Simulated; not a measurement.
# RuN: biaxial against axial strain

Aim: for RuN, map the energy over biaxial and axial strain.

Program: an electronic-structure code. Level of theory: DFT PBEsol, scalar-relativistic, plane waves, PAW. These are calculated values, not measurements.

## (1) Starting point

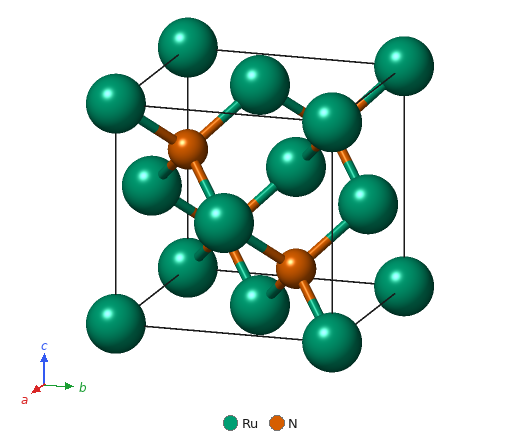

The starting structure, seen slightly off an axis (ruthenium teal, nitrogen orange). Atoms on the faces are drawn again on the opposite ones. The cell drawn here is the conventional one.

As a file:

```xyz
2
Lattice="0.0000 2.2821 2.2821 2.2821 0.0000 2.2821 2.2821 2.2821 0.0000" Properties=species:S:1:pos:R:3 pbc="T T T"
Ru    0.0000    0.0000    0.0000
N     3.4232    3.4232    3.4232
```

Source of the structure: the Materials Project (structure only).

## (2) A first look at the start

input.yaml reads:

```yaml
crystal:
  lattice:
    - [0.0, 2.282137, 2.282137]
    - [2.282137, 0.0, 2.282137]
    - [2.282137, 2.282137, 0.0]
  atoms:
    - { symbol: Ru, position: [0.0, 0.0, 0.0], spin: 1.0 }
    - { symbol: "N", position: [0.75, 0.75, 0.75] }
basis:
  ecutwfc: 420
kpoints:
  mp_grid: { grid: [6, 6, 6] }
hamiltonian:
  xc: pbesol
scf:
  occupations: { method: gaussian, width: 0.1 }
  lower_state_search: "off"
output:
  forces: true
  stress: true
  eigenvalues: true
  populations: true
magnetization:
  spin_polarized: true
```

The run is started by

```console
> dft run input.yaml --threads 1 --pin off --max-ram 1228MiB --backend cpu --events-out ev --progress --plain --runs-dir out
```

Log:

```text
[... 48 lines left out ...]
SCF 1 converged in 15 iterations: F = -6194.627422 eV  dr2 = 2.45e-14
SCF converged after 15 iterations
Magnetization: -0.0000 μB (10.5000 up, 10.5000 down)
Absolute magnetization: 0.0000 μB (∫|ρ↑−ρ↓|, with the PAW one-centre terms)
Spin contamination: 0.0000 ħ² per cell (⟨S²⟩ above its minimum at these occupations)
Per-site moments (μB) at R_I (Å): [(-4.973151107603477e-7, 0.8152603044780181), (-1.1689124745678463e-7, 0.8152603044780181)]
Free energy (F): -6194.627422 eV
Harris-Foulkes:  -6194.627422 eV  (|F-HF|=5.46e-12)
Internal energy: -6194.622798 eV  (E = F + TS)
E sigma→0 (E₀):  -6194.625110 eV
Entropy (-TS):   -0.004624 eV (-2.312 meV/atom)
Fermi energy:    16.000301 eV
--- Per-component energies (eV) ---
  E_band       = -144.530204
  E_kinetic    = 641.350954
  E_local      = -1825.800121  (includes V_loc(G=0)·N_el)
  E_nonlocal   = 392.704500
  E_hartree    = 600.442233
  E_xc         = -246.769994
  E_vxc        = -311.763699  (∫ρ·V_xc dr)
  E_paw        = -3522.155982  (= ΣΔE_a)
  E_vpaw       = -241.906192  (= ΣTr[D̂ρ^β])
  E_aug_tail   = -0.000111  (compensation charges beyond the density's cutoff)
  E_ewald      = -2234.675672
  E_core_change = 0.281395  (= ΣΔE_core)
  E_smearing   = -0.004624  (= −TS)
  E_closure    = -0.000000  (closes the sum)
  Σ components = -6194.627422   (vs F -6194.627422, Δ=0.00e0)
--- Forces (eV/Å), atoms counted from 1 ---
  atom   1  Ru    -0.00000000    -0.00000000     0.00000000
  atom   2  N     -0.00000000    -0.00000000    -0.00000000
  max |Σ_I F_I| component: 2.27e-16 eV/Å
--- Stress (GPa, compression-positive) ---
      -11.740226       0.000000       0.000000
       -0.000000     -11.740226      -0.000000
        0.000000      -0.000000     -11.740226
  P = ⅓ Tr σ = -11.7402 GPa (-117.402 kbar)
--- Band table (eV; the first three rows and the last of 32) ---
  k-point 0 ↑: bands = ["-57.0659", "-27.0457", "-27.0457", "-27.0457", "-0.6303", "9.0962", "9.0962", "9.0962", "14.4347", "14.4347", "17.2545", "20.3907", "20.3907", "20.3907", "30.6169"]
  k-point 1 ↑: bands = ["-57.0613", "-27.0991", "-27.0536", "-27.0536", "-0.3703", "8.9288", "9.2989", "9.2989", "14.3232", "14.3232", "18.1507", "19.7749", "20.2386", "20.2386", "27.7486"]
  k-point 2 ↑: bands = ["-57.0520", "-27.2045", "-27.0692", "-27.0692", "0.1110", "9.1490", "9.6355", "9.6355", "14.5027", "14.5027", "16.7449", "19.4035", "19.4035", "21.4327", "25.0430"]
  k-point 15 ↓: bands = ["-57.0412", "-27.2248", "-27.1511", "-27.1239", "0.6215", "8.8525", "10.8348", "11.3188", "13.2916", "14.4887", "15.7365", "16.8502", "18.2305", "25.5462", "27.3320"]
--- Löwdin populations: 2 sites ---
  site symbol       q [e]    m [muB]
     0     Ru     15.3745    -0.0000
     1      N      5.5178    -0.0000
  spilling = 0.005127 (of n_electrons = 21.000000)
```

Run time: 2.6 s. Hardware: 1 thread of an x86-64 CPU, shared host; peak memory 0.35 GiB.

Site by site:

| atom | Löwdin electrons |
| --- | --- |
| Ru1 | 15.37 |
| N2 | 5.52 |

The cell is taken as given, not relaxed at this level.

## (3) The reference: the undisturbed cell on the scan's mesh

input.yaml reads:

```yaml
crystal:
  lattice:
    - [0.0, 2.282137, 2.282137]
    - [2.282137, 0.0, 2.282137]
    - [2.282137, 2.282137, 0.0]
  atoms:
    - { symbol: Ru, position: [0.0, 0.0, 0.0] }
    - { symbol: "N", position: [0.75, 0.75, 0.75] }
basis:
  ecutwfc: 420
kpoints:
  mp_grid: { grid: [18, 18, 18] }
hamiltonian:
  xc: pbesol
scf:
  occupations: { method: gaussian, width: 0.15 }
output:
  forces: true
  stress: true
  eigenvalues: true
```

The run is started by

```console
> dft run input.yaml --threads 1 --pin off --max-ram 1228MiB --backend cpu --events-out ev --progress --plain --runs-dir out
```

Log:

```text
Warning: RAYON_NUM_THREADS=1 ignored (pool sized by the plan → 1); use --threads N
Engine: dft, x86_64-unknown-linux-gnu
Pseudopotentials: kind: paw
Pseudopotential: Ru, paw, valence charge 16, recommended cutoff 420 eV (normal), Ru.paw
Pseudopotential: N, paw, valence charge 5, recommended cutoff 420 eV (normal), N.paw
Functional definition: PBEsol
  exchange = pbesol_x
  correlation = pbesol_c
Crystal: 2 atoms, lattice volume = 23.771 Å³
Basis set: ecut = 420 eV, 459 PW (Γ), exchange–correlation on 48×48×48 points (8 copies of the dense FFT grid, shifted against one another)
Bands: 15, of which v1, the nominal top of the filled ones, is band 11 counted from 1 (10 counted from 0)
Symmetry: 24 space group operations
Space group: F-43m (ITA 216), of the structure as read, at distance tolerance 2.9e-5 Å
k-points: 195 of 5832 (time reversal used)
Non-local potential: Ru, projectors of the file, l = 0: 3, l = 1: 2, l = 2: 2, l = 3: 1
Non-local potential: N, projectors of the file, l = 0: 2, l = 1: 2, l = 2: 1
PAW form: soft (Blöchl's): semilocal exchange-correlation on the pseudo side does not see the compensation charge
PAW frozen core: Ru, regenerated for the run's functional, and the local potential with it (the file was generated under x = pbe(κ = 0.804, μ = 0.2195149727645171), c = pbe(β = 0.06672455060314922))
PAW frozen core: N, regenerated for the run's functional, and the local potential with it (the file was generated under x = pbe(κ = 0.804, μ = 0.2195149727645171), c = pbe(β = 0.06672455060314922))
PAW one-centre angular grid: Ru, 590 points (default); XC on 64 Gauss nodes
PAW one-centre angular grid: N, 110 points (default); XC on 64 Gauss nodes
Initial density: superposition of atomic densities (neutral atoms: chi_scale 0, normalization atom), corrected by the library's trained network
Initial wavefunctions: pseudopotential atomic-orbital guess
Functional: x = pbesol(κ = 0.804, μ = 0.12345679012345678), c = pbesol(β = 0.046)
SCF iter   1: F=—  HF=-6194.618346 eV  |F-HF|=—  |Δ(HF+E_count)|=         —  Δρ=1.47e-2  dr2=3.86e-2  ethr=1.77e-3  ⟨swp⟩=5.1  Hψ=15415  notcnv=0
preconditioner: auto → none  [metal: Δε(μ)=0.021 eV  Ē_g=10.971 eV  σ=0.150 eV  W_gap=0.08  n_scr=8 (ndim 8)  ℏωp=27.5 eV  f_vac=0.008  D(μ)=1.22/eV (n_scr^D=14)  sad-step TF]
SCF iter   2: F=—  HF=-6194.613608 eV  |F-HF|=—  |Δ(HF+E_count)|=   4.74e-3  Δρ=8.76e-3  dr2=1.58e-2  ethr=1.84e-4  ⟨swp⟩=1.0  Hψ=4491  notcnv=0
SCF iter   3: F=—  HF=-6194.611340 eV  |F-HF|=—  |Δ(HF+E_count)|=   2.27e-3  Δρ=1.28e-3  dr2=2.71e-4  ethr=7.53e-5  ⟨swp⟩=2.2  Hψ=4199  notcnv=0
SCF iter   4: F=—  HF=-6194.611250 eV  |F-HF|=—  |Δ(HF+E_count)|=   8.96e-5  Δρ=3.02e-4  dr2=1.21e-5  ethr=1.29e-6  ⟨swp⟩=2.3  Hψ=4783  notcnv=0
SCF iter   5: F=—  HF=-6194.611252 eV  |F-HF|=—  |Δ(HF+E_count)|=   1.83e-6  Δρ=4.52e-5  dr2=3.96e-7  ethr=5.75e-8  ⟨swp⟩=2.0  Hψ=4794  notcnv=0
SCF iter   6: F=-6194.611252 eV  HF=-6194.611252 eV  |F-HF|=4.09e-10  |Δ(HF+E_count)|=   4.50e-8  Δρ=6.42e-6  dr2=2.46e-9  ethr=4.76e-10  ⟨swp⟩=6.1  Hψ=13352  notcnv=0
SCF 1 converged in 6 iterations: F = -6194.611252 eV  dr2 = 2.46e-9
SCF converged after 6 iterations
Free energy (F): -6194.611252 eV
Harris-Foulkes:  -6194.611252 eV  (|F-HF|=4.09e-10)
Internal energy: -6194.597024 eV  (E = F + TS)
E sigma→0 (E₀):  -6194.604138 eV
Entropy (-TS):   -0.014228 eV (-7.114 meV/atom)
Fermi energy:    16.025824 eV
--- Per-component energies (eV) ---
  E_band       = -144.400579
  E_kinetic    = 641.404404
  E_local      = -1825.948981  (includes V_loc(G=0)·N_el)
  E_nonlocal   = 392.742246
  E_hartree    = 600.549266
  E_xc         = -246.777508
  E_vxc        = -311.772971  (∫ρ·V_xc dr)
  E_paw        = -3522.172063  (= ΣΔE_a)
  E_vpaw       = -241.922125  (= ΣTr[D̂ρ^β])
  E_aug_tail   = -0.000111  (compensation charges beyond the density's cutoff)
  E_ewald      = -2234.675672
  E_core_change = 0.281395  (= ΣΔE_core)
  E_smearing   = -0.014228  (= −TS)
  E_closure    = -0.000000  (closes the sum)
  Σ components = -6194.611252   (vs F -6194.611252, Δ=0.00e0)
--- Forces (eV/Å), atoms counted from 1 ---
  atom   1  Ru    -0.00000000    -0.00000000    -0.00000000
  atom   2  N     -0.00000000    -0.00000000     0.00000000
  max |Σ_I F_I| component: 2.78e-16 eV/Å
--- Stress (GPa, compression-positive) ---
      -11.308434       0.000000       0.000000
        0.000000     -11.308434      -0.000000
        0.000000      -0.000000     -11.308434
  P = ⅓ Tr σ = -11.3084 GPa (-113.084 kbar)
--- Band table (eV; the first three rows and the last of 195) ---
  k-point 0: bands = ["-57.0569", "-27.0374", "-27.0374", "-27.0374", "-0.6305", "9.0973", "9.0973", "9.0973", "14.4433", "14.4433", "17.2538", "20.3929", "20.3929", "20.3929", "30.6193"]
  k-point 1: bands = ["-57.0564", "-27.0439", "-27.0384", "-27.0384", "-0.5987", "9.0673", "9.1225", "9.1225", "14.4240", "14.4240", "17.3895", "20.2939", "20.3834", "20.3834", "30.1061"]
  k-point 2: bands = ["-57.0548", "-27.0625", "-27.0411", "-27.0411", "-0.5077", "8.9969", "9.1941", "9.1941", "14.3771", "14.3771", "17.7527", "20.0338", "20.3427", "20.3427", "28.9918"]
  k-point 194: bands = ["-57.0323", "-27.2029", "-27.1567", "-27.1158", "0.6216", "9.1154", "10.5688", "11.3041", "13.2893", "14.2858", "15.7416", "16.8965", "18.4700", "25.8963", "27.2874"]
```

It took 6.5 s on 1 thread of an x86-64 CPU, shared host; peak memory 0.45 GiB.

Reference values: F = -6194.6113 eV; pressure -11.31 GPa; largest force 0.000 eV/Å; gap on the mesh none (metal).

## (4) The scan: biaxial against axial strain

The cell is strained by p along both x and y and by q along z, with fractional coordinates fixed.

## (5) p = -0.050, q = -0.050

input.yaml: that of step 3 with these lines changed.

```diff
@@ -2,5 +2,5 @@
   lattice:
-    - [0.0, 2.282137, 2.282137]
-    - [2.282137, 0.0, 2.282137]
-    - [2.282137, 2.282137, 0.0]
+    - [0.0, 2.16803015, 2.16803015]
+    - [2.16803015, 0.0, 2.16803015]
+    - [2.16803015, 2.16803015, 0.0]
   atoms:
```

The run is started by

```console
> dft run input.yaml --threads 1 --pin off --max-ram 1228MiB --backend cpu --events-out ev --progress --plain --runs-dir out
```

Log:

```text
Warning: RAYON_NUM_THREADS=1 ignored (pool sized by the plan → 1); use --threads N
Engine: dft, x86_64-unknown-linux-gnu
Pseudopotentials: kind: paw
Pseudopotential: Ru, paw, valence charge 16, recommended cutoff 420 eV (normal), Ru.paw
Pseudopotential: N, paw, valence charge 5, recommended cutoff 420 eV (normal), N.paw
Functional definition: PBEsol
  exchange = pbesol_x
  correlation = pbesol_c
Crystal: 2 atoms, lattice volume = 20.381 Å³
Basis set: ecut = 420 eV, 411 PW (Γ), exchange–correlation on 48×48×48 points (8 copies of the dense FFT grid, shifted against one another)
Bands: 15, of which v1, the nominal top of the filled ones, is band 11 counted from 1 (10 counted from 0)
Symmetry: 24 space group operations
Space group: F-43m (ITA 216), of the structure as read, at distance tolerance 2.7e-5 Å
k-points: 195 of 5832 (time reversal used)
Non-local potential: Ru, projectors of the file, l = 0: 3, l = 1: 2, l = 2: 2, l = 3: 1
Non-local potential: N, projectors of the file, l = 0: 2, l = 1: 2, l = 2: 1
PAW form: soft (Blöchl's): semilocal exchange-correlation on the pseudo side does not see the compensation charge
PAW frozen core: Ru, regenerated for the run's functional, and the local potential with it (the file was generated under x = pbe(κ = 0.804, μ = 0.2195149727645171), c = pbe(β = 0.06672455060314922))
PAW frozen core: N, regenerated for the run's functional, and the local potential with it (the file was generated under x = pbe(κ = 0.804, μ = 0.2195149727645171), c = pbe(β = 0.06672455060314922))
PAW one-centre angular grid: Ru, 590 points (default); XC on 64 Gauss nodes
PAW one-centre angular grid: N, 110 points (default); XC on 64 Gauss nodes
Initial density: superposition of atomic densities (neutral atoms: chi_scale 0, normalization atom), corrected by the library's trained network
Initial wavefunctions: pseudopotential atomic-orbital guess
Functional: x = pbesol(κ = 0.804, μ = 0.12345679012345678), c = pbesol(β = 0.046)
SCF iter   1: F=—  HF=-6194.373009 eV  |F-HF|=—  |Δ(HF+E_count)|=         —  Δρ=1.35e-2  dr2=2.27e-2  ethr=1.77e-3  ⟨swp⟩=5.1  Hψ=15861  notcnv=0
preconditioner: auto → none  [metal: Δε(μ)=0.002 eV  Ē_g=12.411 eV  σ=0.150 eV  W_gap=0.01  n_scr=8 (ndim 8)  ℏωp=29.7 eV  f_vac=0.004  D(μ)=1.16/eV (n_scr^D=14)  sad-step TF]
SCF iter   2: F=—  HF=-6194.370027 eV  |F-HF|=—  |Δ(HF+E_count)|=   2.98e-3  Δρ=7.58e-3  dr2=8.40e-3  ethr=1.08e-4  ⟨swp⟩=1.0  Hψ=4491  notcnv=0
SCF iter   3: F=—  HF=-6194.369790 eV  |F-HF|=—  |Δ(HF+E_count)|=   2.37e-4  Δρ=1.07e-3  dr2=1.98e-4  ethr=4.00e-5  ⟨swp⟩=2.2  Hψ=4288  notcnv=0
SCF iter   4: F=—  HF=-6194.369761 eV  |F-HF|=—  |Δ(HF+E_count)|=   2.89e-5  Δρ=2.73e-4  dr2=9.04e-6  ethr=9.41e-7  ⟨swp⟩=3.0  Hψ=4995  notcnv=0
SCF iter   5: F=—  HF=-6194.369761 eV  |F-HF|=—  |Δ(HF+E_count)|=   6.38e-7  Δρ=4.18e-5  dr2=2.33e-7  ethr=4.30e-8  ⟨swp⟩=2.8  Hψ=4889  notcnv=0
SCF iter   6: F=-6194.369761 eV  HF=-6194.369761 eV  |F-HF|=2.97e-10  |Δ(HF+E_count)|=   3.01e-8  Δρ=2.93e-6  dr2=7.89e-10  ethr=4.76e-10  ⟨swp⟩=6.0  Hψ=12847  notcnv=0
SCF 1 converged in 6 iterations: F = -6194.369761 eV  dr2 = 7.89e-10
SCF converged after 6 iterations
Free energy (F): -6194.369761 eV
Harris-Foulkes:  -6194.369761 eV  (|F-HF|=2.97e-10)
Internal energy: -6194.356545 eV  (E = F + TS)
E sigma→0 (E₀):  -6194.363153 eV
Entropy (-TS):   -0.013216 eV (-6.608 meV/atom)
Fermi energy:    19.675870 eV
--- Per-component energies (eV) ---
  E_band       = -81.190490
  E_kinetic    = 652.686242
  E_local      = -1663.098722  (includes V_loc(G=0)·N_el)
  E_nonlocal   = 394.345115
  E_hartree    = 547.309791
  E_xc         = -250.223909
  E_vxc        = -316.357023  (∫ρ·V_xc dr)
  E_paw        = -3523.366145  (= ΣΔE_a)
  E_vpaw       = -243.385101  (= ΣTr[D̂ρ^β])
  E_aug_tail   = -0.000130  (compensation charges beyond the density's cutoff)
  E_ewald      = -2352.290181
  E_core_change = 0.281395  (= ΣΔE_core)
  E_smearing   = -0.013216  (= −TS)
  E_closure    = 0.000000  (closes the sum)
  Σ components = -6194.369761   (vs F -6194.369761, Δ=0.00e0)
--- Forces (eV/Å), atoms counted from 1 ---
  atom   1  Ru    -0.00000000    -0.00000000    -0.00000000
  atom   2  N     -0.00000000    -0.00000000     0.00000000
  max |Σ_I F_I| component: 3.98e-16 eV/Å
--- Stress (GPa, compression-positive) ---
       41.313008       0.000000       0.000000
        0.000000      41.313008      -0.000000
        0.000000      -0.000000      41.313008
  P = ⅓ Tr σ = 41.3130 GPa (413.130 kbar)
--- Band table (eV; the first three rows and the last of 195) ---
  k-point 0: bands = ["-53.7073", "-23.6875", "-23.6875", "-23.6875", "1.7776", "11.3844", "11.3844", "11.3844", "17.6859", "17.6859", "20.9395", "24.7987", "24.7987", "24.7987", "35.2894"]
  k-point 1: bands = ["-53.7061", "-23.6998", "-23.6893", "-23.6893", "1.8200", "11.3554", "11.4159", "11.4159", "17.6589", "17.6589", "21.0900", "24.6925", "24.8033", "24.8033", "34.6564"]
  k-point 2: bands = ["-53.7026", "-23.7350", "-23.6943", "-23.6943", "1.9405", "11.2888", "11.5051", "11.5051", "17.5933", "17.5933", "21.4919", "24.4150", "24.7951", "24.7951", "33.3466"]
  k-point 194: bands = ["-53.6533", "-23.9985", "-23.9090", "-23.8341", "3.3599", "11.4407", "13.2894", "14.0955", "16.2629", "17.5429", "19.3946", "20.9649", "22.7573", "30.7442", "31.6570"]
```

Run time: 4.9 s. Hardware: 1 thread of an x86-64 CPU, shared host; peak memory 0.44 GiB.

## (6) p = -0.050, q = 0.000

input.yaml: that of step 5 with these lines changed.

```diff
@@ -2,4 +2,4 @@
   lattice:
-    - [0.0, 2.16803015, 2.16803015]
-    - [2.16803015, 0.0, 2.16803015]
+    - [0.0, 2.16803015, 2.282137]
+    - [2.16803015, 0.0, 2.282137]
     - [2.16803015, 2.16803015, 0.0]
```

The run is started by

```console
> dft run input.yaml --threads 1 --pin off --max-ram 1228MiB --backend cpu --events-out ev --progress --plain --runs-dir out
```

Log:

```text
Warning: RAYON_NUM_THREADS=1 ignored (pool sized by the plan → 1); use --threads N
Engine: dft, x86_64-unknown-linux-gnu
Pseudopotentials: kind: paw
Pseudopotential: Ru, paw, valence charge 16, recommended cutoff 420 eV (normal), Ru.paw
Pseudopotential: N, paw, valence charge 5, recommended cutoff 420 eV (normal), N.paw
Functional definition: PBEsol
  exchange = pbesol_x
  correlation = pbesol_c
Crystal: 2 atoms, lattice volume = 21.454 Å³
Basis set: ecut = 420 eV, 427 PW (Γ), exchange–correlation on 48×48×48 points (8 copies of the dense FFT grid, shifted against one another)
Bands: 15, of which v1, the nominal top of the filled ones, is band 11 counted from 1 (10 counted from 0)
Symmetry: 8 space group operations
Space group: I-4m2 (ITA 119), of the structure as read, at distance tolerance 2.8e-5 Å
k-points: 480 of 5832 (time reversal used)
Non-local potential: Ru, projectors of the file, l = 0: 3, l = 1: 2, l = 2: 2, l = 3: 1
Non-local potential: N, projectors of the file, l = 0: 2, l = 1: 2, l = 2: 1
PAW form: soft (Blöchl's): semilocal exchange-correlation on the pseudo side does not see the compensation charge
PAW frozen core: Ru, regenerated for the run's functional, and the local potential with it (the file was generated under x = pbe(κ = 0.804, μ = 0.2195149727645171), c = pbe(β = 0.06672455060314922))
PAW frozen core: N, regenerated for the run's functional, and the local potential with it (the file was generated under x = pbe(κ = 0.804, μ = 0.2195149727645171), c = pbe(β = 0.06672455060314922))
PAW one-centre angular grid: Ru, 590 points (default); XC on 64 Gauss nodes
PAW one-centre angular grid: N, 110 points (default); XC on 64 Gauss nodes
Initial density: superposition of atomic densities (neutral atoms: chi_scale 0, normalization atom), corrected by the library's trained network
Initial wavefunctions: pseudopotential atomic-orbital guess
Functional: x = pbesol(κ = 0.804, μ = 0.12345679012345678), c = pbesol(β = 0.046)
SCF iter   1: F=—  HF=-6194.578242 eV  |F-HF|=—  |Δ(HF+E_count)|=         —  Δρ=1.34e-2  dr2=2.24e-2  ethr=1.77e-3  ⟨swp⟩=5.1  Hψ=38719  notcnv=0
preconditioner: auto → none  [metal: Δε(μ)=0.002 eV  Ē_g=11.902 eV  σ=0.150 eV  W_gap=0.01  n_scr=8 (ndim 8)  ℏωp=28.9 eV  f_vac=0.005  D(μ)=1.23/eV (n_scr^D=14)  sad-step TF]
SCF iter   2: F=—  HF=-6194.575011 eV  |F-HF|=—  |Δ(HF+E_count)|=   3.23e-3  Δρ=7.39e-3  dr2=7.77e-3  ethr=1.07e-4  ⟨swp⟩=1.2  Hψ=11139  notcnv=0
SCF iter   3: F=—  HF=-6194.574521 eV  |F-HF|=—  |Δ(HF+E_count)|=   4.90e-4  Δρ=9.74e-4  dr2=1.62e-4  ethr=3.70e-5  ⟨swp⟩=2.2  Hψ=10663  notcnv=0
SCF iter   4: F=—  HF=-6194.574502 eV  |F-HF|=—  |Δ(HF+E_count)|=   1.90e-5  Δρ=2.37e-4  dr2=7.28e-6  ethr=7.70e-7  ⟨swp⟩=2.8  Hψ=12302  notcnv=0
SCF iter   5: F=—  HF=-6194.574503 eV  |F-HF|=—  |Δ(HF+E_count)|=   9.87e-7  Δρ=3.56e-5  dr2=1.98e-7  ethr=3.47e-8  ⟨swp⟩=2.6  Hψ=11913  notcnv=0
SCF iter   6: F=-6194.574503 eV  HF=-6194.574503 eV  |F-HF|=3.70e-10  |Δ(HF+E_count)|=   2.59e-8  Δρ=4.07e-6  dr2=1.45e-9  ethr=4.76e-10  ⟨swp⟩=5.8  Hψ=32173  notcnv=0
SCF 1 converged in 6 iterations: F = -6194.574503 eV  dr2 = 1.45e-9
SCF converged after 6 iterations
Free energy (F): -6194.574503 eV
Harris-Foulkes:  -6194.574503 eV  (|F-HF|=3.70e-10)
Internal energy: -6194.560565 eV  (E = F + TS)
E sigma→0 (E₀):  -6194.567534 eV
Entropy (-TS):   -0.013939 eV (-6.969 meV/atom)
Fermi energy:    18.436690 eV
--- Per-component energies (eV) ---
  E_band       = -103.448607
  E_kinetic    = 648.406291
  E_local      = -1716.119445  (includes V_loc(G=0)·N_el)
  E_nonlocal   = 393.561833
  E_hartree    = 564.080002
  E_xc         = -248.987729
  E_vxc        = -314.714891  (∫ρ·V_xc dr)
  E_paw        = -3522.854355  (= ΣΔE_a)
  E_vpaw       = -242.741567  (= ΣTr[D̂ρ^β])
  E_aug_tail   = -0.000161  (compensation charges beyond the density's cutoff)
  E_ewald      = -2312.928394
  E_core_change = 0.281395  (= ΣΔE_core)
  E_smearing   = -0.013939  (= −TS)
  E_closure    = -0.000000  (closes the sum)
  Σ components = -6194.574503   (vs F -6194.574503, Δ=0.00e0)
--- Forces (eV/Å), atoms counted from 1 ---
  atom   1  Ru     0.00000000    -0.00000000     0.00000000
  atom   2  N      0.00000000    -0.00000000    -0.00000000
  max |Σ_I F_I| component: 2.07e-16 eV/Å
--- Stress (GPa, compression-positive) ---
       18.566294       0.000000       0.000000
        0.000000      18.566294       0.000000
        0.000000       0.000000      20.340950
  P = ⅓ Tr σ = 19.1578 GPa (191.578 kbar)
--- Band table (eV; the first three rows and the last of 480) ---
  k-point 0: bands = ["-54.8969", "-24.9363", "-24.8466", "-24.8466", "0.9312", "10.5174", "10.6511", "10.6511", "16.2512", "16.8046", "19.6978", "22.8947", "23.3930", "23.3930", "33.3427"]
  k-point 1: bands = ["-54.8960", "-24.9404", "-24.8541", "-24.8477", "0.9699", "10.5200", "10.6456", "10.6821", "16.2350", "16.7743", "19.8425", "22.8631", "23.3288", "23.3830", "33.0297"]
  k-point 2: bands = ["-54.8932", "-24.9544", "-24.8736", "-24.8509", "1.0800", "10.4828", "10.6880", "10.7703", "16.1996", "16.6972", "20.2279", "22.7127", "23.2097", "23.3362", "31.8514"]
  k-point 479: bands = ["-54.8598", "-25.2437", "-24.9478", "-24.9478", "2.4208", "9.6987", "13.3888", "13.3888", "14.9544", "17.7836", "18.4592", "19.0589", "19.0589", "28.2414", "29.8554"]
```

It took 13 s on 1 thread of an x86-64 CPU, shared host; peak memory 0.54 GiB.

[end of part 1 of 2]
